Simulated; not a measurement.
# S on the P site in BP: how the atoms around it move

S on the P site in BP, a crystal with space group F4̄3m: charge state −1, in a supercell of 54 atoms. The atoms were relaxed with r²SCAN.

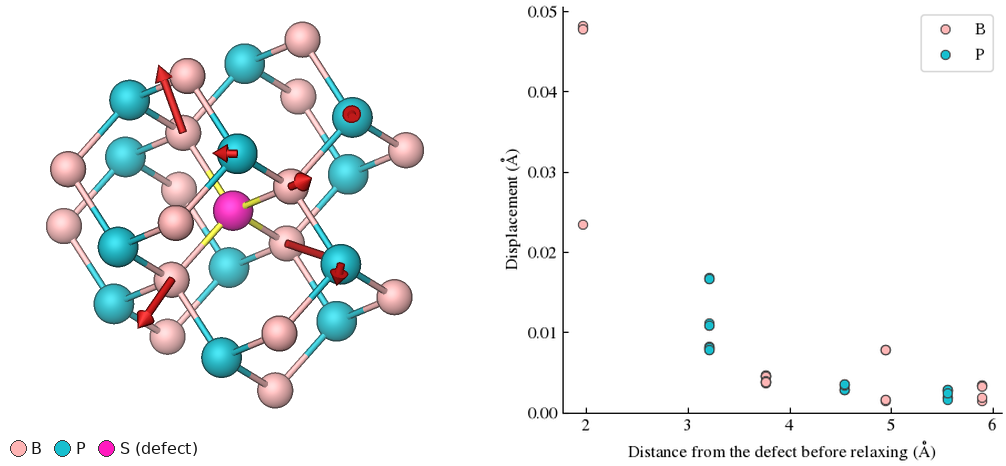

Left: the surroundings of the defect before relaxing, with arrows 31 times as long as the displacements. Right: how far each other atom moves.

The nearest neighbours of the S atom are four B. Their distance from it grows from 1.96 to 2.00 Å on average. The largest displacement of another atom is 0.05 Å; beyond 4.8 Å, half the shortest distance between a defect and its periodic image, no atom moves by more than 0.01 Å.

Measured cost: 2.5 min on 4 threads of Arm Neoverse V1, shared host (relaxation of atoms, r2SCAN, B27P26S, 54 atoms, charge -1, k-mesh 2×2×2, cutoff 500 eV).
